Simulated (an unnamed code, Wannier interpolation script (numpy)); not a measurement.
## Strain and the Hall conductivities of LuTe

Aim: follow the Hall conductivities of LuTe as the cell is strained.

Main program and level: unnamed code; PBE, plane waves, spinors with spin–orbit coupling; Wannier interpolation.

### 1. The starting structure

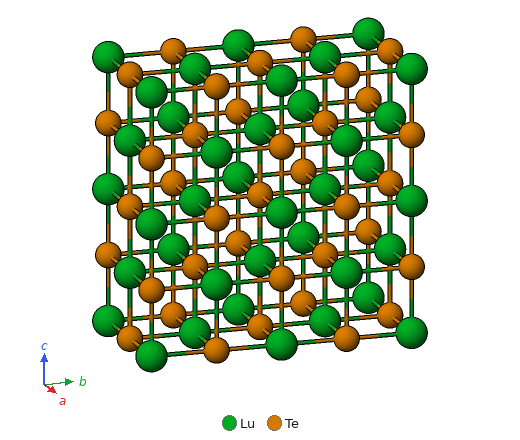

Start, viewed slightly off an axis; lutetium green, tellurium orange. 1×2×2 cells are drawn. This picture shows the conventional cell, with its axes. Some periodic images of atoms are drawn too.

As a file:

```cif
data_structure
_symmetry_space_group_name_H-M 'Fm-3m'
_symmetry_Int_Tables_number 225
_cell_length_a 5.9610
_cell_length_b 5.9610
_cell_length_c 5.9610
_cell_angle_alpha 90.000
_cell_angle_beta 90.000
_cell_angle_gamma 90.000
_cell_volume 211.82
loop_
_atom_site_label
_atom_site_type_symbol
_atom_site_symmetry_multiplicity
_atom_site_Wyckoff_symbol
_atom_site_fract_x
_atom_site_fract_y
_atom_site_fract_z
_atom_site_occupancy
Lu1 Lu 4 a 0.00000 0.00000 0.00000 1
Te1 Te 4 b 0.50000 0.00000 0.00000 1
```

The cell is taken from the Crystallography Open Database. 

### 2. Self-consistent run, the unnamed code

Without spin–orbit coupling the spin Hall conductivity of a non-magnetic crystal vanishes, so the run uses two-component states. It also sets the energy scale for the windows of the Wannier step. A path through the zone is solved too, as a test for the model.

Contents of input.yaml:

```yaml
crystal:
  lattice:
    - [0.0, 2.9805, 2.9805]
    - [2.9805, 0.0, 2.9805]
    - [2.9805, 2.9805, 0.0]
  atoms:
    - { symbol: Lu, position: [0.0, 0.0, 0.0] }
    - { symbol: Te, position: [0.5, 0.5, 0.5] }
kpoints:
  mp_grid: { grid: [6, 6, 6] }
  band_path:
    path:
      - [0.0, 0.0, 0.0]
      - [0.5, 0.0, 0.5]
      - [0.625, 0.25, 0.625]
      - [0.375, 0.375, 0.75]
      - [0.0, 0.0, 0.0]
      - [0.5, 0.5, 0.5]
    npoints: 15
scf:
  occupations: { method: fermi_dirac, width: 0.05 }
  n_extra_bands: 13
  max_iter: 120
hamiltonian:
  xc: pbe
magnetization:
  noncollinear: true
  spin_orbit: true
output:
  write_bands: true
  eigenvalues: true
checkpoint:
  write: ck
```

Command:

```sh
$ dft run input.yaml --threads 4 --pin off --max-ram 9216MiB --backend cpu --events-out ev --progress --plain --runs-dir out
```

Numbers of over 12 decimals in the logs are rounded to 6 here.

What it wrote:

```text
scf.n_extra_bands = 13 over 41 filled bands (N_el = 41.0): the run solves 54 bands
Engine: dft, x86_64-unknown-linux-gnu
Pseudopotentials: kind: paw_fr
Pseudopotential: Lu, paw_fr, valence charge 25, recommended cutoff 420 eV (normal), Lu.paw#standard-fr
Pseudopotential: Te, paw_fr, valence charge 16, recommended cutoff 420 eV (normal), Te.paw#standard-fr
Functional definition: PBE
[...]
k-point 0: bands = [... 37 lower, 13.2557, 13.2557, 13.2557, 14.7743, 14.7743, 14.7743, 14.7743, 14.9514, ... 9 higher]
  k-point 1: bands = [... 37 lower, 11.9103, 12.2823, 12.2823, 15.0671, 15.0671, 15.2844, 15.2844, 15.3429, ... 9 higher]
  k-point 2: bands = [... 37 lower, 10.8939, 11.2698, 11.2698, 15.5446, 15.5446, 16.3126, 16.3126, 16.3139, ... 9 higher]
  k-point 15: bands = [... 37 lower, 10.2385, 10.6167, 10.6167, 14.7567, 14.7567, 15.9415, 15.9415, 17.1751, ... 9 higher]
[key lines of the parts left out:]
SCF converged after 10 iterations
Magnetization: |M| = 0.0000 μB,  M = (+0.0000, +0.0000, +0.0000) μB
Free energy (F): -21734.289375 eV
Fermi energy:    15.093586 eV
```

Elapsed: 5.9 s, on 4 threads of AMD EPYC 9R14 (Zen 4), shared host; peak memory 0.66 GiB; 22 s of CPU time.

Read from the output:

```yaml
fermi_energy: 15.09 eV
```

The run, held to time reversal, converged; its Fermi energy lies at 15.09 eV on this program's zero.

### 3. Wannier functions

Hall sums need up to millions of k-points, far too many to solve directly. Wannier functions carry the Hamiltonian from a coarse mesh to any point. States in the frozen window are kept exactly on the mesh, and the wide outer window gives the s and p orbitals states to project on.

Trial orbitals: Lu 6s, Lu 5d, Lu 4f, Te 5s and Te 5p (34 spinor functions). The windows are counted from the Fermi energy of the run before: outer to 10.6 eV above it, frozen to 0.8 eV.

input.yaml, the sections that differ from step 2:

```yaml
kpoints:
  mp_grid: { grid: [6, 6, 6] }
checkpoint:
  read: ck
output:
  wannier:
    kmesh: [4, 4, 4]
    projections:
      - { species: Lu, l: s, shell: 6 }
      - { species: Lu, l: d, shell: 5 }
      - { species: Lu, l: f, shell: 4 }
      - { species: Te, l: s, shell: 5 }
      - { species: Te, l: p, shell: 5 }
    seedname: w
    disentanglement:
      window: [1.07, 25.71]
      frozen_window: [1.07, 15.86]
      conv_tol: 1.0e-07
      mix: 1.0
    minimise: true
    conv_tol: 1.0e-05
    max_iter: 1500
    write_tb: true
# crystal, scf, hamiltonian, magnetization: as in step 2
```

What it wrote:

```text
Lu: projections on atomic orbitals take those of the free atom [Kr 4d10] 4f14 5s2 5p6 5d1 6s2, of charge +0.00 (hamiltonian.pseudopotentials.projection_atoms); the dataset's partial waves leave at most 6.8e-7 of an orbital's norm unspanned inside its sphere
[...]
Crystal: 2 atoms, lattice volume = 52.954 Å³
Basis set: ecut = 420 eV, 1037 PW (Γ)
[...]
WARN: <dir> 320 periodic images of 320 elements of H(R) lie 4.88e-4 to 1.95e-3 Å beyond their element's nearest image, near the 9.77e-4 Å window within which an element is shared among its images; whether they share it moves the interpolated H(k) by 1.2e-1 eV (Frobenius norm, root mean square over the Brillouin zone); at the model's own mesh points H(k) does not change
[key lines of the parts left out:]
SCF converged after 2 iterations
Magnetization: |M| = 0.0000 μB,  M = (+0.0000, +0.0000, +0.0000) μB
Free energy (F): -21734.289375 eV
Fermi energy:    15.093584 eV
```

Wall time 9.3 s (4 threads); peak memory 0.74 GiB; 29 s of CPU time.

Numbers from this step:

```yaml
gauge_invariant_spread: 38.53 Å²
total_spread: 48.31 Å²
line_searches_of_the_spread: 81
subspace_iterations: 108
mean_miss_of_frozen_states_between_mesh_points: 0.01404 eV
```

### 4. Berry-phase sums

Now the model is summed over the zone. Several meshes show the convergence; the finer ones use the symmetry of the state to skip equivalent points.

A script picks the subspace from the projections, lowers the spread by a short descent, and takes spin and orbital operators from the orthonormalised projections. Pairs of states closer than 0.02 eV are damped in the spin and orbital sums (the key broadening serves the optics alone). Meshes are rounded to multiples of the Wannier mesh, and the results are averaged over the point group, which imposes its zeros and equalities. The tops of the windows are set anew from the energies on the Wannier mesh. 

Contents of berry.in:

```
seed = w
model = projections
fermi_energy = 15.09359
temperature = 100
threads = 4
electrons = 23
meshes = 28 28 28  60 60 60  92 92 92
reduce_mesh = true
outer_window = 1.07 25.31
frozen_window = 1.07 16.11
subspace_iterations = 15
spread_steps = 150
start = atomic
broadening = 0.1
bands_file = bands.tsv
path = 0 0 0  0.5 0 0.5  0.625 0.25 0.625  0.375 0.375 0.75  0 0 0  0.5 0.5 0.5
check_window = 1.02
```

Command:

```sh
$ python berry.py berry.in
```

What it wrote:

```text
Wannier interpolation of Berry-phase quantities

 bands 62, functions 34, k-points 64 (4 4 4), neighbours 8
 states in the outer window: 38 to 42; frozen: 22 to 32
 subspace: Omega_I = 41.7029 A^2 after 15 iterations; least singular value of the projections 4.41e-04; spread descent 150 steps; share on the trial orbitals 0.9911
 total spread 53.6726 A^2
   n      centre (A)                     spread (A^2)
   1    0.0216   -0.0137   -0.0245     4.6100
   2   -0.0216    0.0136    0.0210     4.6118
   3    0.0005   -0.0003   -0.0001     2.0410
   4   -0.0005    0.0003    0.0001     2.0410
   5    0.0004    0.0000   -0.0007     2.5635
   6   -0.0004    0.0000    0.0007     2.5635
[...]
sums are averaged over 96 operations of the point group (48 with time reversal)
 Fermi level of the model for 23 electrons at 100 K: 15.1349 eV (+41 meV from the typed one)

 bands on the path within 1.02 eV of the Fermi level: miss against the run's own, r.m.s. 119.6 meV, largest 814 meV (538 levels)
 model ready after 11 s

 anomalous Hall conductivity at the Fermi level (S/cm)
   mesh            T = 0: yz          zx          xy    |  T: yz          zx          xy       seconds   points summed
   28   28   28          0.0         0.0         0.0  |         0.0         0.0         0.0       9.2     21952
   60   60   60          0.0         0.0         0.0  |         0.0         0.0         0.0       3.3      7680
   92   92   92          0.0         0.0         0.0  |         0.0         0.0         0.0       9.6     23296
 mesh 28 28 28: spin Hall z:xy x:yz y:zx    -237.3    -237.3    -237.3; orbital     102.9     102.9     102.9; Nernst   0.000   0.000   0.000
 mesh 60 60 60: spin Hall z:xy x:yz y:zx    -254.5    -254.5    -254.5; orbital     113.2     113.2     113.2; Nernst   0.000   0.000   0.000
 mesh 92 92 92: spin Hall z:xy x:yz y:zx    -254.6    -254.6    -254.6; orbital     112.5     112.5     112.5; Nernst   0.000   0.000   0.000
 largest part removed by the averaging on the shifted mesh 28 28 28 (noise of model and mesh): ahc 1, shc 8, ohc 32

 at the Fermi level, T = 100 K: states below 23.001, density of states 0.972 /eV a cell
[...]
plasma energies xx yy zz (eV):    6.504    6.504    6.504
[...]
spin Hall conductivity ((hbar/e) S/cm); rows current, columns field
   x         0.0        0.0        0.0
             0.0        0.0     -254.6
             0.0      254.6        0.0
   y         0.0        0.0      254.6
             0.0        0.0        0.0
          -254.6        0.0        0.0
   z         0.0     -254.6        0.0
           254.6        0.0        0.0
             0.0        0.0        0.0
 orbital (atom-centred) Hall conductivity ((hbar/e) S/cm); rows current, columns field
   x         0.0        0.0        0.0
             0.0        0.0      112.5
             0.0     -112.5        0.0
   y         0.0        0.0     -112.5
             0.0        0.0        0.0
           112.5        0.0        0.0
   z         0.0      112.5        0.0
          -112.5        0.0        0.0
             0.0        0.0        0.0
[...]
done after 33 s
```

It took 34 s on 4 threads; peak memory 0.34 GiB.

The model misses the run's bands near the Fermi energy by more than 50 meV r.m.s. or 400 meV, so its sums are not taken as properties.

This step gave:

```yaml
least_singular_value_of_the_projections: 4.41e-4
miss_along_the_path_near_the_fermi_energy_r_m_s: 0.1196 eV
miss_along_the_path_near_the_fermi_energy_largest: 0.8141 eV
```

### 5. Self-consistent run, the unnamed code

The cell is changed (axial strain -0.040, counted from the unstrained cell), and the chain is run anew.

The cell differs from the one that the last finished run ended in (a 4.215 → 4.176 Å, b 4.215 → 4.176 Å, c 4.215 → 4.302 Å, α 60.0 → 59.0°, β 60.0 → 59.0°, γ 60.0 → 62.0°).

input.yaml, the sections that differ from step 3:

```yaml
crystal:
  lattice:
    - [0.0, 3.04196007, 2.86128]
    - [3.04196007, 0.0, 2.86128]
    - [3.04196007, 3.04196007, 0.0]
  atoms:
    - { symbol: Lu, position: [0.0, 0.0, 0.0] }
    - { symbol: Te, position: [0.5, 0.5, 0.5] }
kpoints:
  mp_grid: { grid: [6, 6, 6] }
  band_path:
    path:
      - [0.0, 0.0, 0.0]
      - [0.0, 0.5, 0.5]
      - [0.25, 0.75, 0.5]
      - [0.0, 0.5, 0.0]
      - [0.0, 0.0, 0.0]
      - [0.5, 0.5, 0.0]
    npoints: 15
output:
  write_bands: true
  eigenvalues: true
checkpoint:
  write: ck
# scf, hamiltonian, magnetization: as in step 3
```

Command:

```sh
$ dft run input.yaml --threads 4 --pin off --max-ram 9216MiB --backend cpu --events-out ev --progress --plain --runs-dir out
```

What it wrote:

```text
[...]
Crystal: 2 atoms, lattice volume = 52.954 Å³
Basis set: ecut = 420 eV, 1009 PW (Γ)
Bands: 54, of which v1, the nominal top of the filled ones, is band 41 counted from 1 (40 counted from 0)
Symmetry: 16 space group operations + 16 with time reversal
[...]
k-points: 30 of 216
Projection manifold: j_resolved (fully-relativistic pseudo-atomic orbitals)
[...]
k-point 0: bands = [... 37 lower, 13.2104, 13.3050, 13.3050, 14.6155, 14.6155, 14.7146, 14.7146, 15.1749, ... 9 higher]
  k-point 1: bands = [... 37 lower, 11.8981, 12.2744, 12.2744, 15.0261, 15.0261, 15.2062, 15.2062, 15.4567, ... 9 higher]
  k-point 2: bands = [... 37 lower, 10.8737, 11.2500, 11.2500, 15.5361, 15.5361, 16.2783, 16.2783, 16.3552, ... 9 higher]
  k-point 29: bands = [... 37 lower, 10.9801, 11.6318, 11.6318, 12.9973, 12.9973, 15.1847, 15.1847, 16.7540, ... 9 higher]
[key lines of the parts left out:]
SCF converged after 10 iterations
Magnetization: |M| = 0.0000 μB,  M = (+0.0000, +0.0000, +0.0000) μB
Free energy (F): -21734.215645 eV
Fermi energy:    15.137568 eV
```

Elapsed: 7 s, on 4 threads; peak memory 0.71 GiB.

Numbers from this step:

```
Fermi energy : 15.14 eV
```

The run, held to time reversal, converged; its Fermi energy lies at 15.14 eV on this program's zero.

### 6. Overlaps and projections

The Wannier step is made anew for this run.

Trial orbitals: Lu 6s, Lu 5d, Lu 4f, Te 5s and Te 5p (34 spinor functions). The windows are counted from the Fermi energy of the run before: outer to 11.4 eV above it, frozen to 1.1 eV.

input.yaml, the sections that differ from step 5:

```yaml
kpoints:
  mp_grid: { grid: [6, 6, 6] }
checkpoint:
  read: ck
output:
  wannier:
    kmesh: [4, 4, 4]
    projections:
      - { species: Lu, l: s, shell: 6 }
      - { species: Lu, l: d, shell: 5 }
      - { species: Lu, l: f, shell: 4 }
      - { species: Te, l: s, shell: 5 }
      - { species: Te, l: p, shell: 5 }
    seedname: w
    disentanglement: { window: [1.06, 26.5], frozen_window: [1.06, 16.29] }
# crystal, scf, hamiltonian, magnetization: as in step 5
```

What it wrote:

```text
[...]
Crystal: 2 atoms, lattice volume = 52.954 Å³
Basis set: ecut = 420 eV, 1009 PW (Γ)
Bands: 54, of which v1, the nominal top of the filled ones, is band 41 counted from 1 (40 counted from 0)
Symmetry: 16 space group operations + 16 with time reversal
[...]
k-points: 30 of 216
Projection manifold: j_resolved (fully-relativistic pseudo-atomic orbitals)
[...]
k-point 0: bands = [... 37 lower, 13.2104, 13.3051, 13.3051, 14.6155, 14.6155, 14.7146, 14.7146, 15.1749, ... 9 higher]
  k-point 1: bands = [... 37 lower, 11.8981, 12.2744, 12.2744, 15.0261, 15.0261, 15.2062, 15.2062, 15.4566, ... 9 higher]
  k-point 2: bands = [... 37 lower, 10.8737, 11.2501, 11.2501, 15.5361, 15.5361, 16.2782, 16.2782, 16.3552, ... 9 higher]
  k-point 29: bands = [... 37 lower, 10.9801, 11.6318, 11.6318, 12.9973, 12.9973, 15.1847, 15.1847, 16.7540, ... 9 higher]
[key lines of the parts left out:]
SCF converged after 2 iterations
Magnetization: |M| = 0.0000 μB,  M = (+0.0000, +0.0000, +0.0000) μB
Free energy (F): -21734.215645 eV
Fermi energy:    15.137566 eV
```

Elapsed: 9.1 s, on 4 threads; peak memory 0.76 GiB.

The run wrote the overlaps, projections and energies for the next step.

### 7. Berry-phase sums

The script again builds its own model from the overlaps and sums it.

Contents of berry.in:

```
seed = w
model = projections
fermi_energy = 15.13757
temperature = 100
threads = 4
electrons = 23
meshes = 20 20 20  40 40 40  60 60 60
reduce_mesh = true
outer_window = 1.06 25.95
frozen_window = 1.06 16.54
subspace_iterations = 15
spread_steps = 150
start = atomic
broadening = 0.1
bands_file = bands.tsv
path = 0 0 0  0 0.5 0.5  0.25 0.75 0.5  0 0.5 0  0 0 0  0.5 0.5 0
check_window = 1.4
```

Command:

```sh
$ python berry.py berry.in
```

What it wrote:

```text
Wannier interpolation of Berry-phase quantities

 bands 64, functions 34, k-points 64 (4 4 4), neighbours 12
 states in the outer window: 40 to 44; frozen: 24 to 32
 subspace: Omega_I = 41.6788 A^2 after 15 iterations; least singular value of the projections 2.33e-11; spread descent 150 steps; share on the trial orbitals 0.9888
 total spread 53.9278 A^2
   n      centre (A)                     spread (A^2)
   1    0.0031   -0.0020   -0.0138     5.0201
   2   -0.0036    0.0021    0.0136     5.0205
   3   -0.0001    0.0001    0.0000     2.0633
   4    0.0001   -0.0001    0.0000     2.0631
   5   -0.0002    0.0001   -0.0001     2.5615
   6    0.0002   -0.0001    0.0001     2.5615
[...]
sums are averaged over 32 operations of the point group (16 with time reversal)
 Fermi level of the model for 23 electrons at 100 K: 15.1055 eV (-32 meV from the typed one)

 bands on the path within 1.4 eV of the Fermi level: miss against the run's own, r.m.s. 123.5 meV, largest 649 meV (690 levels)
 model ready after 14 s

 anomalous Hall conductivity at the Fermi level (S/cm)
   mesh            T = 0: yz          zx          xy    |  T: yz          zx          xy       seconds   points summed
   20   20   20          0.0         0.0         0.0  |         0.0         0.0         0.0       3.4      8000
   40   40   40          0.0         0.0         0.0  |         0.0         0.0         0.0       2.7      6528
   60   60   60          0.0         0.0         0.0  |         0.0         0.0         0.0       7.4     18432
 mesh 20 20 20: spin Hall z:xy x:yz y:zx    -310.7    -375.8    -399.8; orbital     157.6     560.6     118.9; Nernst   0.000   0.000   0.000
 mesh 40 40 40: spin Hall z:xy x:yz y:zx    -302.4    -396.7    -412.2; orbital     155.6     555.9     126.7; Nernst   0.000   0.000   0.000
 mesh 60 60 60: spin Hall z:xy x:yz y:zx    -304.7    -393.6    -412.3; orbital     156.9     557.0     128.3; Nernst   0.000   0.000   0.000
 largest part removed by the averaging on the shifted mesh 20 20 20 (noise of model and mesh): ahc 0, shc 25, ohc 96

 at the Fermi level, T = 100 K: states below 23.000, density of states 0.914 /eV a cell
[...]
plasma energies xx yy zz (eV):    6.121    6.121    6.494
[...]
spin Hall conductivity ((hbar/e) S/cm); rows current, columns field
   x         0.0        0.0        0.0
             0.0        0.0     -393.6
             0.0      412.3        0.0
   y         0.0        0.0      393.6
             0.0        0.0        0.0
          -412.3        0.0        0.0
   z         0.0     -304.7        0.0
           304.7        0.0        0.0
             0.0        0.0        0.0
 orbital (atom-centred) Hall conductivity ((hbar/e) S/cm); rows current, columns field
   x         0.0        0.0        0.0
             0.0        0.0      557.0
             0.0     -128.3        0.0
   y         0.0        0.0     -557.0
             0.0        0.0        0.0
           128.3        0.0        0.0
   z         0.0      156.9        0.0
          -156.9        0.0        0.0
             0.0        0.0        0.0
[...]
done after 28 s
```

Wall time 28 s (4 threads); peak memory 0.33 GiB.

The model misses the run's bands near the Fermi energy by more than 50 meV r.m.s. or 400 meV, so its sums are not taken as properties.

This step gave:

```yaml
least_singular_value_of_the_projections: 2.33e-11
miss_along_the_path_near_the_fermi_energy_r_m_s: 0.1235 eV
miss_along_the_path_near_the_fermi_energy_largest: 0.6486 eV
```

### 8. The state with spin–orbit coupling, the unnamed code

The cell is changed (volume strain -0.030, counted from the unstrained cell), and the chain is run anew.

The cell differs from the one that the last finished run ended in (c 4.302 → 4.172 Å, α 59.0 → 60.0°, β 59.0 → 60.0°, γ 62.0 → 60.0°; other edges change by under 0.2 %).

input.yaml, the sections that differ from step 6:

```yaml
crystal:
  lattice:
    - [0.0, 2.95039188, 2.95039188]
    - [2.95039188, 0.0, 2.95039188]
    - [2.95039188, 2.95039188, 0.0]
  atoms:
    - { symbol: Lu, position: [0.0, 0.0, 0.0] }
    - { symbol: Te, position: [0.5, 0.5, 0.5] }
kpoints:
  mp_grid: { grid: [6, 6, 6] }
  band_path:
    path:
      - [0.0, 0.0, 0.0]
      - [0.5, 0.0, 0.5]
      - [0.625, 0.25, 0.625]
      - [0.375, 0.375, 0.75]
      - [0.0, 0.0, 0.0]
      - [0.5, 0.5, 0.5]
    npoints: 15
output:
  write_bands: true
  eigenvalues: true
checkpoint:
  write: ck
# scf, hamiltonian, magnetization: as in step 6
```

Command:

```sh
$ dft run input.yaml --threads 4 --pin off --max-ram 9216MiB --backend cpu --events-out ev --progress --plain --runs-dir out
```

What it wrote:

```text
[...]
Crystal: 2 atoms, lattice volume = 51.365 Å³
Basis set: ecut = 420 eV, 965 PW (Γ)
Bands: 54, of which v1, the nominal top of the filled ones, is band 41 counted from 1 (40 counted from 0)
Symmetry: 48 space group operations + 48 with time reversal
[...]
k-points: 16 of 216
Projection manifold: j_resolved (fully-relativistic pseudo-atomic orbitals)
[...]
k-point 0: bands = [... 37 lower, 13.8286, 13.8286, 13.8286, 15.2481, 15.2481, 15.2481, 15.2481, 15.4246, ... 9 higher]
  k-point 1: bands = [... 37 lower, 12.4205, 12.7878, 12.7878, 15.5805, 15.5805, 15.7763, 15.7763, 15.8395, ... 9 higher]
  k-point 2: bands = [... 37 lower, 11.3564, 11.7292, 11.7292, 16.0820, 16.0820, 16.8386, 16.8386, 16.8410, ... 9 higher]
  k-point 15: bands = [... 37 lower, 10.7251, 11.0836, 11.0836, 15.2507, 15.2507, 16.5447, 16.5447, 17.7438, ... 9 higher]
[key lines of the parts left out:]
SCF converged after 10 iterations
Magnetization: |M| = 0.0000 μB,  M = (+0.0000, +0.0000, +0.0000) μB
Free energy (F): -21734.247824 eV
Fermi energy:    15.599327 eV
```

The job ended after 5.8 s (4 threads; peak memory 0.68 GiB; 21 s of CPU time).

This step gave:

```yaml
fermi_energy: 15.60 eV
```

The run, held to time reversal, converged; its Fermi energy lies at 15.60 eV on this program's zero.

[end of part 1 of 2]

[Logs and program files are shortened in this print: banners, set-up blocks, solver, clock and traceback lines can be left out without a mark of their own.]

[Logs are printed without paths, hosts, clocks, repeated set-up lines and the standing remarks that a program may print on its own settings, such as how far it seeks lower states.]

[Hosts, paths, dates, database ids (printed as entryN), source tags and the programs' standing remarks are cut or masked in the printed files.]

[Where a cell is said to come from a database of computed structures, the database is the Materials Project.]

[Lattice constants of own cells that a recipe calls measured were typed without a cited source.]
